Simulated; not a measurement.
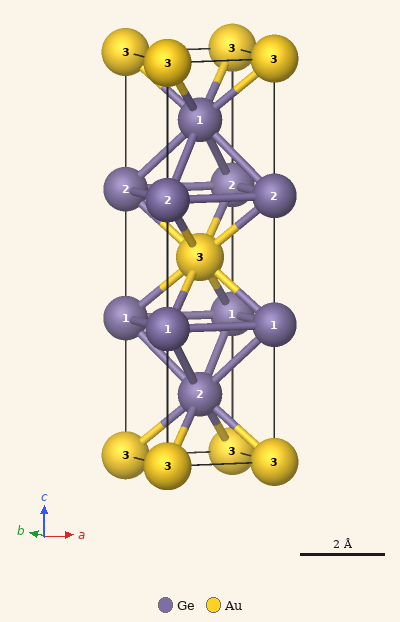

The starting structure (ball-and-stick view of the cell 2 times as large as that of the calculation, set on its symmetry axes, seen at an oblique angle; atoms are numbered from 1 in the order of the input). An atom can appear more than once, as a periodic image.

## Geometry relaxation of Ge2Au (part 1 of 3)

Ge2Au (I4/mmm, 3 atoms in the cell), computed with DFT PBEsol, scalar-relativistic, plane waves, PAW, no spin polarisation.

The structure was made by swapping elements on the sites of another compound; it need not be a known phase. It belongs to a series of runs on one base structure; here: Zr -> Ge on all its sites, cell and atoms relaxed. Figures and captions count atoms from 1; the log counts them from 0 in places.

## Input
```yaml
crystal:
  lattice:
    - [-1.3712210709, 1.3712210709, 4.8422378369]
    - [1.3712210709, -1.3712210709, 4.8422378369]
    - [1.3712210709, 1.3712210709, -4.8422378369]
  atoms:
    - { symbol: Ge, position: [0.3401862343, 0.3401862343, 0.0] }
    - { symbol: Ge, position: [0.6598137657, 0.6598137657, 0.0] }
    - { symbol: Au, position: [0.0, 0.0, 0.0] }
basis:
  ecutwfc: 420
kpoints:
  mp_grid: { grid: [10, 10, 10] }
hamiltonian:
  xc: pbesol
scf:
  occupations: { method: gaussian, width: 0.1 }
output:
  forces: true
  stress: true
  eigenvalues: true
relax:
  adjacent_minimum: "off"
  f_tol: 0.05
  max_steps: 60
  cell: { stress_tol: 0.5 }
```

Launch command:
```bash
dft run input.yaml --threads 1 --pin off --max-ram 2560MiB --backend cpu --events-out ev --progress --plain --runs-dir out
```

## What the program printed
```
basis.fft_grid_basis auto: the FFT boxes are laid along the combinations [[1, 0, 1], [0, 1, 1], [0, 0, 1]] of the cell's own vectors, 2.742, 2.742 and 5.216 Å long. The dense box has 20×20×36 points. Along the cell's own vectors, as sized, it would have 36×36×36, 3.24 times as many. Of the 16 symmetry operations that the crystal satisfies within crystal.symmetry.tolerance (time reversal apart; of a slab, those that keep its plane) the dense box along the cell's own vectors carries 16, and the one as laid loses 12 of those. basis.fft_grid_basis: typed keeps the cell's own vectors: state it where this run's energies or levels are differenced outside the engine with another run's, or held beside a run that keeps those vectors.
Engine: dft, aarch64-unknown-linux-gnu
Pseudopotentials: kind: paw
Pseudopotential: Ge, paw, valence charge 14, recommended cutoff 420 eV (normal), Ge.paw
Pseudopotential: Au, paw, valence charge 19, recommended cutoff 420 eV (normal), Au.paw
Functional definition: PBEsol
  exchange = pbesol_x
  correlation = pbesol_c
Crystal: 3 atoms, lattice volume = 36.418 Å³
Basis set: ecut = 420 eV, 725 PW (Γ), FFT grids on a1+a3, a2+a3, a3, exchange–correlation on 40×40×72 points (8 copies of the dense FFT grid, shifted against one another)
Bands: 29, of which v1, the nominal top of the filled ones, is band 24 counted from 1 (23 counted from 0)
Symmetry: 16 space group operations
Space group: I4/mmm (ITA 139), of the structure as read, at distance tolerance 3.3e-5 Å
k-points: 102 of 1000
Non-local potential: Ge, projectors of the file, l = 0: 2, l = 1: 2, l = 2: 3, l = 3: 1
Non-local potential: Au, projectors of the file, l = 0: 3, l = 1: 2, l = 2: 2, l = 3: 1
PAW form: soft (Blöchl's): semilocal exchange-correlation on the pseudo side does not see the compensation charge
PAW frozen core: Ge, regenerated for the run's functional, and the local potential with it (the file was generated under x = pbe(κ = 0.804, μ = 0.2195149727645171), c = pbe(β = 0.06672455060314922))
PAW frozen core: Au, regenerated for the run's functional, and the local potential with it (the file was generated under x = pbe(κ = 0.804, μ = 0.2195149727645171), c = pbe(β = 0.06672455060314922))
PAW one-centre angular grid: Ge, 590 points (default); XC on 64 Gauss nodes
PAW one-centre angular grid: Au, 590 points (default); XC on 64 Gauss nodes
Initial density: superposition of atomic densities (neutral atoms: chi_scale 0, normalization atom), corrected by the library's trained network
Initial wavefunctions: pseudopotential atomic-orbital guess
Functional: x = pbesol(κ = 0.804, μ = 0.12345679012345678), c = pbesol(β = 0.046)
SCF iter   1: F=—  HF=-21509.744807 eV  |F-HF|=—  |Δ(HF+E_count)|=         —  Δρ=8.06e-3  dr2=4.85e-2  ethr=1.77e-3  ⟨swp⟩=5.2  Hψ=11047  notcnv=0
preconditioner: auto → Kerker (q_TF=auto, 2.847 Å⁻¹)  [metal: Δε(μ)=0.019 eV  Ē_g=21.891 eV  σ=0.100 eV  W_gap=0.11  n_scr=12 (ndim 8)  ℏωp=38.4 eV  f_vac=0.000  D(μ)=0.96/eV (n_scr^D=2)]
SCF iter   2: F=—  HF=-21509.736104 eV  |F-HF|=—  |Δ(HF+E_count)|=   8.70e-3  Δρ=4.06e-3  dr2=1.81e-2  ethr=1.03e-4  ⟨swp⟩=1.5  Hψ=4561  notcnv=0
SCF iter   3: F=—  HF=-21509.732203 eV  |F-HF|=—  |Δ(HF+E_count)|=   3.90e-3  Δρ=1.84e-3  dr2=3.63e-3  ethr=3.86e-5  ⟨swp⟩=1.8  Hψ=3032  notcnv=0
SCF iter   4: F=—  HF=-21509.731173 eV  |F-HF|=—  |Δ(HF+E_count)|=   1.03e-3  Δρ=6.64e-4  dr2=1.34e-4  ethr=7.73e-6  ⟨swp⟩=2.0  Hψ=4420  notcnv=0
SCF iter   5: F=—  HF=-21509.731155 eV  |F-HF|=—  |Δ(HF+E_count)|=   1.77e-5  Δρ=1.55e-4  dr2=7.79e-6  ethr=2.84e-7  ⟨swp⟩=2.5  Hψ=4316  notcnv=0
SCF iter   6: F=—  HF=-21509.731150 eV  |F-HF|=—  |Δ(HF+E_count)|=   5.11e-6  Δρ=3.30e-5  dr2=3.84e-7  ethr=1.66e-8  ⟨swp⟩=2.8  Hψ=5056  notcnv=0  defer=6
SCF iter   7: F=-21509.731150 eV  HF=-21509.731150 eV  |F-HF|=5.97e-9  |Δ(HF+E_count)|=   3.41e-8  Δρ=6.76e-6  dr2=1.14e-8  ethr=2.13e-10  ⟨swp⟩=7.9  Hψ=12327  notcnv=0
SCF 1 converged in 7 iterations: F = -21509.731150 eV  dr2 = 1.14e-8
  greatest PAW one-centre occupation: 1.000 electrons in one spin orbital (limit 2), on the Au atom at site 2 (counted from 0), in its partial waves of l = 0
relax step   1: F+E_penalty+E_count = -21509.73114977 eV  Δ(F+E_penalty+E_count) = +0.000e0 eV  max|allowed force component| = 2.436e0 eV/Å  Δτ_max = 0.0000 Å  P = +105.161 GPa  Ω = 36.418 Å³  (7 SCF iters, dr2 threshold 1.00e-7 eV, accepted)
Crystal: 3 atoms, lattice volume = 41.379 Å³
Basis set: ecut = 420 eV, 797 PW (Γ), FFT grids on a1+a3, a2+a3, a3, exchange–correlation on 40×40×72 points (8 copies of the dense FFT grid, shifted against one another)
Initial density: handed on by an earlier stage of this run
Initial wavefunctions: those handed on with the density
iter 1 solved again at ethr=1.50e-3 eV; its pass at ethr=3.10e-3 eV (dr2=7.04e-1 eV) is discarded
SCF iter   1: F=—  HF=-21512.315259 eV  |F-HF|=—  |Δ(HF+E_count)|=         —  Δρ=2.31e-2  dr2=7.10e-1  ethr=1.50e-3  ⟨swp⟩=1.0  Hψ=14495  notcnv=0
preconditioner: auto → Kerker (q_TF=auto, 2.787 Å⁻¹)  [metal: Δε(μ)=0.010 eV  Ē_g=20.972 eV  σ=0.100 eV  W_gap=0.06  n_scr=12 (ndim 8)  ℏωp=36.0 eV  f_vac=0.000  D(μ)=1.14/eV (n_scr^D=2)]
SCF iter   2: F=—  HF=-21512.207686 eV  |F-HF|=—  |Δ(HF+E_count)|=   1.08e-1  Δρ=1.18e-2  dr2=2.22e-1  ethr=1.50e-3  ⟨swp⟩=2.0  Hψ=3520  notcnv=0
SCF iter   3: F=—  HF=-21512.162245 eV  |F-HF|=—  |Δ(HF+E_count)|=   4.54e-2  Δρ=4.36e-3  dr2=2.30e-2  ethr=4.73e-4  ⟨swp⟩=1.9  Hψ=4034  notcnv=0  defer=106
SCF iter   4: F=—  HF=-21512.157124 eV  |F-HF|=—  |Δ(HF+E_count)|=   5.12e-3  Δρ=1.83e-3  dr2=1.92e-3  ethr=4.90e-5  ⟨swp⟩=2.0  Hψ=4952  notcnv=0  defer=106
SCF iter   5: F=—  HF=-21512.155622 eV  |F-HF|=—  |Δ(HF+E_count)|=   1.50e-3  Δρ=7.57e-4  dr2=2.85e-4  ethr=4.09e-6  ⟨swp⟩=2.0  Hψ=4799  notcnv=0  defer=106
SCF iter   6: F=—  HF=-21512.155570 eV  |F-HF|=—  |Δ(HF+E_count)|=   5.14e-5  Δρ=1.33e-4  dr2=5.59e-6  ethr=6.07e-7  ⟨swp⟩=2.0  Hψ=5223  notcnv=0  defer=107
SCF iter   7: F=—  HF=-21512.155567 eV  |F-HF|=—  |Δ(HF+E_count)|=   3.77e-6  Δρ=3.16e-5  dr2=3.85e-7  ethr=1.19e-8  ⟨swp⟩=2.0  Hψ=4784  notcnv=0  defer=107
SCF iter   8: F=-21512.155566 eV  HF=-21512.155566 eV  |F-HF|=3.33e-8  |Δ(HF+E_count)|=   2.00e-7  Δρ=8.42e-6  dr2=3.64e-8  ethr=6.38e-10  ⟨swp⟩=7.9  Hψ=13778  notcnv=0
SCF 2 converged in 8 iterations: F = -21512.155566 eV  dr2 = 3.64e-8
  greatest PAW one-centre occupation: 1.001 electrons in one spin orbital (limit 2), on the Au atom at site 2 (counted from 0), in its partial waves of l = 0
relax step   2: F+E_penalty+E_count = -21512.15556633 eV  Δ(F+E_penalty+E_count) = -2.424e0 eV  max|allowed force component| = 6.802e-1 eV/Å  Δτ_max = 0.0292 Å  P = +50.549 GPa  Ω = 41.379 Å³  energy of the carried Pulay correction = -2.691e-3 eV  (8 SCF iters, dr2 threshold 3.00e-7 eV, accepted)
Crystal: 3 atoms, lattice volume = 46.261 Å³
Basis set: ecut = 420 eV, 885 PW (Γ), FFT grids on a1+a3, a2+a3, a3, exchange–correlation on 40×40×72 points (8 copies of the dense FFT grid, shifted against one another)
iter 1 solved again at ethr=1.27e-3 eV; its pass at ethr=3.10e-3 eV (dr2=5.96e-1 eV) is discarded
SCF iter   1: F=—  HF=-21513.358336 eV  |F-HF|=—  |Δ(HF+E_count)|=         —  Δρ=1.91e-2  dr2=6.01e-1  ethr=1.27e-3  ⟨swp⟩=1.0  Hψ=14581  notcnv=0
preconditioner: auto → Kerker (q_TF=auto, 2.736 Å⁻¹)  [metal: Δε(μ)=0.089 eV  Ē_g=20.240 eV  σ=0.100 eV  W_gap=0.45  n_scr=12 (ndim 8)  ℏωp=34.1 eV  f_vac=0.000  D(μ)=0.91/eV (n_scr^D=2)]
SCF iter   2: F=—  HF=-21513.269378 eV  |F-HF|=—  |Δ(HF+E_count)|=   8.90e-2  Δρ=9.49e-3  dr2=1.90e-1  ethr=1.27e-3  ⟨swp⟩=2.0  Hψ=3515  notcnv=0
SCF iter   3: F=—  HF=-21513.232206 eV  |F-HF|=—  |Δ(HF+E_count)|=   3.72e-2  Δρ=3.58e-3  dr2=2.07e-2  ethr=4.03e-4  ⟨swp⟩=1.9  Hψ=3994  notcnv=0  defer=89
SCF iter   4: F=—  HF=-21513.227933 eV  |F-HF|=—  |Δ(HF+E_count)|=   4.27e-3  Δρ=1.52e-3  dr2=1.45e-3  ethr=4.41e-5  ⟨swp⟩=2.0  Hψ=4790  notcnv=0  defer=89
SCF iter   5: F=—  HF=-21513.226768 eV  |F-HF|=—  |Δ(HF+E_count)|=   1.16e-3  Δρ=6.67e-4  dr2=2.69e-4  ethr=3.08e-6  ⟨swp⟩=2.0  Hψ=4770  notcnv=0  defer=89
SCF iter   6: F=—  HF=-21513.226713 eV  |F-HF|=—  |Δ(HF+E_count)|=   5.52e-5  Δρ=1.20e-4  dr2=5.20e-6  ethr=5.73e-7  ⟨swp⟩=2.0  Hψ=5179  notcnv=0  defer=89
SCF iter   7: F=—  HF=-21513.226710 eV  |F-HF|=—  |Δ(HF+E_count)|=   2.51e-6  Δρ=2.87e-5  dr2=4.21e-7  ethr=1.11e-8  ⟨swp⟩=2.1  Hψ=4599  notcnv=0  defer=90
SCF iter   8: F=-21513.226710 eV  HF=-21513.226710 eV  |F-HF|=2.15e-8  |Δ(HF+E_count)|=   1.54e-7  Δρ=7.19e-6  dr2=2.97e-8  ethr=6.38e-10  ⟨swp⟩=7.9  Hψ=13727  notcnv=0
SCF 3 converged in 8 iterations: F = -21513.226710 eV  dr2 = 2.97e-8
relax step   3: F+E_penalty+E_count = -21513.22671028 eV  Δ(F+E_penalty+E_count) = -1.071e0 eV  max|allowed force component| = 5.134e-2 eV/Å  Δτ_max = 0.0047 Å  P = +21.235 GPa  Ω = 46.261 Å³  energy of the carried Pulay correction = -5.026e-3 eV  (8 SCF iters, dr2 threshold 3.00e-7 eV, accepted)
Crystal: 3 atoms, lattice volume = 50.607 Å³
Basis set: ecut = 420 eV, 951 PW (Γ), FFT grids on a1+a3, a2+a3, a3, exchange–correlation on 40×40×72 points (8 copies of the dense FFT grid, shifted against one another)
iter 1 solved again at ethr=8.54e-4 eV; its pass at ethr=3.10e-3 eV (dr2=4.01e-1 eV) is discarded
SCF iter   1: F=—  HF=-21513.669344 eV  |F-HF|=—  |Δ(HF+E_count)|=         —  Δρ=1.45e-2  dr2=4.05e-1  ethr=8.54e-4  ⟨swp⟩=1.0  Hψ=14590  notcnv=0
preconditioner: auto → Kerker (q_TF=auto, 2.695 Å⁻¹)  [metal: Δε(μ)=0.089 eV  Ē_g=19.729 eV  σ=0.100 eV  W_gap=0.44  n_scr=20 (ndim 8)  ℏωp=32.6 eV  f_vac=0.000  D(μ)=0.54/eV (n_scr^D=2)]
SCF iter   2: F=—  HF=-21513.610705 eV  |F-HF|=—  |Δ(HF+E_count)|=   5.86e-2  Δρ=7.09e-3  dr2=1.26e-1  ethr=8.54e-4  ⟨swp⟩=2.0  Hψ=3509  notcnv=0
SCF iter   3: F=—  HF=-21513.587111 eV  |F-HF|=—  |Δ(HF+E_count)|=   2.36e-2  Δρ=2.86e-3  dr2=1.62e-2  ethr=2.69e-4  ⟨swp⟩=1.6  Hψ=3834  notcnv=0  defer=36
SCF iter   4: F=—  HF=-21513.583925 eV  |F-HF|=—  |Δ(HF+E_count)|=   3.19e-3  Δρ=1.37e-3  dr2=1.37e-3  ethr=3.46e-5  ⟨swp⟩=2.0  Hψ=4782  notcnv=0  defer=36
SCF iter   5: F=—  HF=-21513.582877 eV  |F-HF|=—  |Δ(HF+E_count)|=   1.05e-3  Δρ=6.12e-4  dr2=2.57e-4  ethr=2.91e-6  ⟨swp⟩=2.0  Hψ=4757  notcnv=0  defer=36
SCF iter   6: F=—  HF=-21513.582806 eV  |F-HF|=—  |Δ(HF+E_count)|=   7.16e-5  Δρ=1.44e-4  dr2=7.32e-6  ethr=5.46e-7  ⟨swp⟩=2.0  Hψ=4886  notcnv=0  defer=37
SCF iter   7: F=—  HF=-21513.582798 eV  |F-HF|=—  |Δ(HF+E_count)|=   7.59e-6  Δρ=3.72e-5  dr2=6.53e-7  ethr=1.56e-8  ⟨swp⟩=2.0  Hψ=4822  notcnv=0  defer=37
SCF iter   8: F=-21513.582798 eV  HF=-21513.582798 eV  |F-HF|=4.31e-8  |Δ(HF+E_count)|=   3.25e-7  Δρ=8.27e-6  dr2=4.10e-8  ethr=6.38e-10  ⟨swp⟩=7.9  Hψ=13783  notcnv=0
SCF 4 converged in 8 iterations: F = -21513.582798 eV  dr2 = 4.10e-8
relax step   4: F+E_penalty+E_count = -21513.58279787 eV  Δ(F+E_penalty+E_count) = -3.561e-1 eV  max|allowed force component| = 1.692e-1 eV/Å  Δτ_max = 0.0099 Å  P = +4.908 GPa  Ω = 50.607 Å³  energy of the carried Pulay correction = -6.888e-3 eV  (8 SCF iters, dr2 threshold 3.00e-7 eV, accepted)
Crystal: 3 atoms, lattice volume = 52.169 Å³
Basis set: ecut = 420 eV, 1023 PW (Γ), FFT grids on a1+a3, a2+a3, a3, exchange–correlation on 40×40×72 points (8 copies of the dense FFT grid, shifted against one another)
iter 1 solved again at ethr=9.82e-5 eV; its pass at ethr=3.10e-3 eV (dr2=4.61e-2 eV) is discarded
SCF iter   1: F=—  HF=-21513.623280 eV  |F-HF|=—  |Δ(HF+E_count)|=         —  Δρ=4.79e-3  dr2=4.64e-2  ethr=9.82e-5  ⟨swp⟩=1.0  Hψ=15563  notcnv=0
preconditioner: auto → Kerker (q_TF=auto, 2.681 Å⁻¹)  [metal: Δε(μ)=0.007 eV  Ē_g=19.584 eV  σ=0.100 eV  W_gap=0.04  n_scr=20 (ndim 8)  ℏωp=32.1 eV  f_vac=0.000  D(μ)=0.58/eV (n_scr^D=2)]
SCF iter   2: F=—  HF=-21513.616760 eV  |F-HF|=—  |Δ(HF+E_count)|=   6.52e-3  Δρ=2.37e-3  dr2=1.45e-2  ethr=9.82e-5  ⟨swp⟩=1.0  Hψ=2958  notcnv=0
SCF iter   3: F=—  HF=-21513.614225 eV  |F-HF|=—  |Δ(HF+E_count)|=   2.53e-3  Δρ=1.05e-3  dr2=2.15e-3  ethr=3.08e-5  ⟨swp⟩=1.7  Hψ=3096  notcnv=0
SCF iter   4: F=—  HF=-21513.613758 eV  |F-HF|=—  |Δ(HF+E_count)|=   4.68e-4  Δρ=4.98e-4  dr2=2.59e-4  ethr=4.58e-6  ⟨swp⟩=2.0  Hψ=4828  notcnv=0
SCF iter   5: F=—  HF=-21513.613566 eV  |F-HF|=—  |Δ(HF+E_count)|=   1.92e-4  Δρ=2.36e-4  dr2=3.56e-5  ethr=5.50e-7  ⟨swp⟩=2.0  Hψ=4849  notcnv=0
SCF iter   6: F=—  HF=-21513.613559 eV  |F-HF|=—  |Δ(HF+E_count)|=   6.85e-6  Δρ=6.61e-5  dr2=1.43e-6  ethr=7.58e-8  ⟨swp⟩=2.0  Hψ=4952  notcnv=0
SCF iter   7: F=-21513.613557 eV  HF=-21513.613557 eV  |F-HF|=8.53e-8  |Δ(HF+E_count)|=   1.93e-6  Δρ=1.44e-5  dr2=1.18e-7  ethr=6.38e-10  ⟨swp⟩=6.7  Hψ=13749  notcnv=0
SCF 5 converged in 7 iterations: F = -21513.613557 eV  dr2 = 1.18e-7
  greatest PAW one-centre occupation: 1.002 electrons in one spin orbital (limit 2), on the Au atom at site 2 (counted from 0), in its partial waves of l = 0
relax step   5: F+E_penalty+E_count = -21513.61355696 eV  Δ(F+E_penalty+E_count) = -3.076e-2 eV  max|allowed force component| = 1.375e-1 eV/Å  Δτ_max = 0.0125 Å  P = +0.368 GPa  Ω = 52.169 Å³  energy of the carried Pulay correction = -7.514e-3 eV  (7 SCF iters, dr2 threshold 3.00e-7 eV, accepted)
Crystal: 3 atoms, lattice volume = 52.240 Å³
iter 1 solved again at ethr=3.32e-6 eV; its pass at ethr=3.10e-3 eV (dr2=1.56e-3 eV) is discarded
SCF iter   1: F=—  HF=-21513.616203 eV  |F-HF|=—  |Δ(HF+E_count)|=         —  Δρ=1.92e-3  dr2=1.53e-3  ethr=3.32e-6  ⟨swp⟩=2.3  Hψ=13269  notcnv=0
preconditioner: auto → Kerker (q_TF=auto, 2.681 Å⁻¹)  [metal: Δε(μ)=0.074 eV  Ē_g=19.609 eV  σ=0.100 eV  W_gap=0.40  n_scr=20 (ndim 8)  ℏωp=32.1 eV  f_vac=0.000  D(μ)=0.53/eV (n_scr^D=2)]
SCF iter   2: F=—  HF=-21513.615921 eV  |F-HF|=—  |Δ(HF+E_count)|=   2.82e-4  Δρ=1.05e-3  dr2=6.88e-4  ethr=3.25e-6  ⟨swp⟩=1.0  Hψ=2958  notcnv=0
SCF iter   3: F=—  HF=-21513.615766 eV  |F-HF|=—  |Δ(HF+E_count)|=   1.55e-4  Δρ=1.93e-4  dr2=4.39e-5  ethr=1.46e-6  ⟨swp⟩=2.1  Hψ=4710  notcnv=0
SCF iter   4: F=—  HF=-21513.615693 eV  |F-HF|=—  |Δ(HF+E_count)|=   7.31e-5  Δρ=5.97e-5  dr2=5.59e-6  ethr=9.34e-8  ⟨swp⟩=2.6  Hψ=4845  notcnv=0
SCF iter   5: F=—  HF=-21513.615692 eV  |F-HF|=—  |Δ(HF+E_count)|=   1.60e-6  Δρ=2.70e-5  dr2=6.44e-7  ethr=1.19e-8  ⟨swp⟩=2.0  Hψ=4894  notcnv=0
SCF iter   6: F=-21513.615691 eV  HF=-21513.615691 eV  |F-HF|=1.07e-8  |Δ(HF+E_count)|=   3.60e-7  Δρ=9.08e-6  dr2=5.99e-8  ethr=6.38e-10  ⟨swp⟩=5.1  Hψ=12482  notcnv=0
SCF 6 converged in 6 iterations: F = -21513.615691 eV  dr2 = 5.99e-8
relax step   6: F+E_penalty+E_count = -21513.61569127 eV  Δ(F+E_penalty+E_count) = -2.134e-3 eV  max|allowed force component| = 5.558e-2 eV/Å  Δτ_max = 0.0200 Å  P = +0.641 GPa  Ω = 52.240 Å³  energy of the carried Pulay correction = -7.542e-3 eV  (6 SCF iters, dr2 threshold 3.00e-7 eV, accepted)
Crystal: 3 atoms, lattice volume = 52.497 Å³
iter 1 solved again at ethr=1.96e-6 eV; its pass at ethr=3.10e-3 eV (dr2=9.21e-4 eV) is discarded
SCF iter   1: F=—  HF=-21513.616483 eV  |F-HF|=—  |Δ(HF+E_count)|=         —  Δρ=9.45e-4  dr2=1.04e-3  ethr=1.96e-6  ⟨swp⟩=2.0  Hψ=13703  notcnv=0
preconditioner: auto → Kerker (q_TF=auto, 2.678 Å⁻¹)  [metal: Δε(μ)=0.057 eV  Ē_g=19.571 eV  σ=0.100 eV  W_gap=0.31  n_scr=20 (ndim 8)  ℏωp=32.0 eV  f_vac=0.000  D(μ)=0.54/eV (n_scr^D=2)]
SCF iter   2: F=—  HF=-21513.616304 eV  |F-HF|=—  |Δ(HF+E_count)|=   1.79e-4  Δρ=4.12e-4  dr2=2.27e-4  ethr=1.96e-6  ⟨swp⟩=1.4  Hψ=3095  notcnv=0
SCF iter   3: F=—  HF=-21513.616193 eV  |F-HF|=—  |Δ(HF+E_count)|=   1.11e-4  Δρ=1.64e-4  dr2=2.83e-5  ethr=4.84e-7  ⟨swp⟩=2.0  Hψ=3547  notcnv=0
SCF iter   4: F=—  HF=-21513.616188 eV  |F-HF|=—  |Δ(HF+E_count)|=   4.89e-6  Δρ=5.62e-5  dr2=5.23e-6  ethr=6.03e-8  ⟨swp⟩=2.0  Hψ=5285  notcnv=0
SCF iter   5: F=—  HF=-21513.616186 eV  |F-HF|=—  |Δ(HF+E_count)|=   2.23e-6  Δρ=2.89e-5  dr2=1.09e-6  ethr=1.11e-8  ⟨swp⟩=2.0  Hψ=4612  notcnv=0
SCF iter   6: F=-21513.616185 eV  HF=-21513.616186 eV  |F-HF|=1.41e-7  |Δ(HF+E_count)|=   1.69e-7  Δρ=1.57e-5  dr2=1.58e-7  ethr=6.38e-10  ⟨swp⟩=5.3  Hψ=12877  notcnv=0
SCF 7 converged in 6 iterations: F = -21513.616185 eV  dr2 = 1.58e-7
relax step   7: F+E_penalty+E_count = -21513.61618536 eV  Δ(F+E_penalty+E_count) = -4.941e-4 eV  max|allowed force component| = 2.557e-3 eV/Å  Δτ_max = 0.0041 Å  P = -0.214 GPa  Ω = 52.497 Å³  energy of the carried Pulay correction = -7.642e-3 eV  (6 SCF iters, dr2 threshold 3.00e-7 eV, accepted)
Basis set: ecut = 420 eV, 1023 PW (Γ), FFT grids on a1+a3, a2+a3, a3, exchange–correlation on 48×48×90 points (8 copies of the dense FFT grid, shifted against one another)
Initial wavefunctions: pseudopotential atomic-orbital guess (no wavefunctions were taken with the density)
iter 1 solved again at ethr=2.86e-6 eV; its pass at ethr=3.10e-3 eV (dr2=1.34e-3 eV) is discarded
```

Run time: the PBEsol cell relaxation behind this (3 atoms in its input) took 81 s of wall time on one thread of Arm Neoverse V1, with a peak memory of 0.42 GiB. The host was shared, and the program was a development build.
